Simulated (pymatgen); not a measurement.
# Two forms of MoH₄O₅ told apart by their powder lines

MoH₄O₅ is shown here in two structures: triclinic P1 with a = 4.052 Å, b = 6.393 Å, c = 7.729 Å, α = 97.5°, β = 90.1° and γ = 90.0°, and triclinic P1̄ with a = 4.135 Å, b = 6.780 Å, c = 7.566 Å, α = 90.7°, β = 90.5° and γ = 106.7°; both cells were computed by DFT. Both patterns are computed, not measured: kinematic X-ray intensities for Co Kα₁ radiation (1.7890 Å) from 0° to 35°, with the atoms at rest and neutral spherical atoms. Lines under 1 % of the strongest are left out.

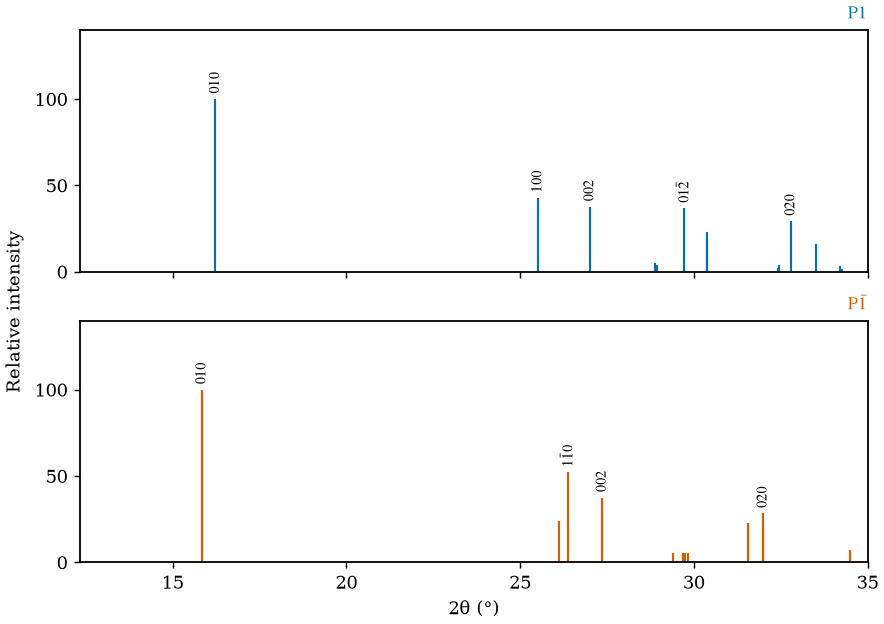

A line at 26.38° (52 %) points to P1̄: P1 has none within 0.6° of it. The P1 form takes 9.9 Å³ an atom, the P1̄ form 10.2 Å³. The simulation doesn't tell which of the two is stable.

What the underlying runs cost (pymatgen, X-ray powder pattern, MoH4O5): 2 runs, 2.4 to 2.6 s each, on 1 thread of Intel Xeon 6975P-C (Granite Rapids), shared host.
